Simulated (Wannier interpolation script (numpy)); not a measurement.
# Hall conductivity of ferromagnetic FeCo

FeCo (space group Pm3̄m, No. 221), a = 2.857 Å. The ferromagnetic state has a spin moment of 4.59 μB a primitive cell. Bands with spin–orbit coupling from PBEsol in Quantum ESPRESSO were turned into Wannier functions on 5 × 5 × 5 k-points and interpolated to 110 × 110 × 110 for the sum, with Fermi occupations at 300 K. Moments lie along a cube edge. Positive values count along the magnetisation (the majority spins point the other way).

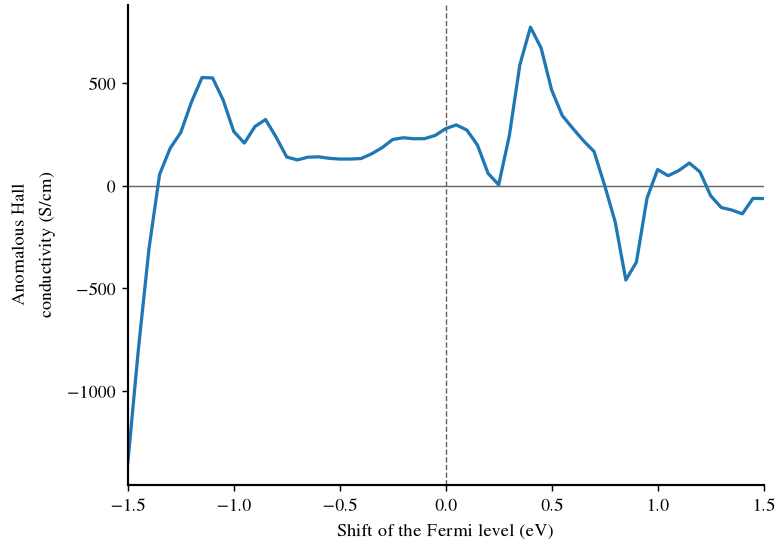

At the Fermi level the anomalous Hall conductivity is 278 S/cm. Within 0.1 eV to either side it lies between 229 and 296 S/cm. The curve lies farthest from zero at −1.50 eV, the edge of the range, with −1350 S/cm. The unnamed code, with its own potentials, gives 289 S/cm for the same cell. Small kinks in the curve can come from the finite mesh. Moving along the axis means filling or emptying the same bands, so it only hints at what an alloy would do. Only the intrinsic part is computed, which comes from the bands of the perfect crystal; scattering at impurities adds to it in experiment.

Wall times in the study that this comes from, which may hold more runs than are used here (PBEsol, spin-orbit, FeCo, 2 atoms, cutoff 1115.7 eV), on shared hosts:

| program | run | k-mesh | hardware | wall time |
| --- | --- | --- | --- | --- |
| Quantum ESPRESSO's pw.x | SCF | 7×7×7 | 4 MPI ranks of Intel Xeon at 2.50GHz (Skylake/Cascade Lake) | 81 s |
| Quantum ESPRESSO's pw.x | states at fixed density | 5×5×5 | 4 MPI ranks of Intel Xeon at 2.50GHz (Skylake/Cascade Lake) | 3.5 min |
| Wannier interpolation script | sums over meshes up to 110×110×110 | 5×5×5 | 4 threads of Intel Xeon at 2.50GHz (Skylake/Cascade Lake) | 11 min |

Each time is that of one step. Some steps read the files of earlier runs, which need not all be listed here.
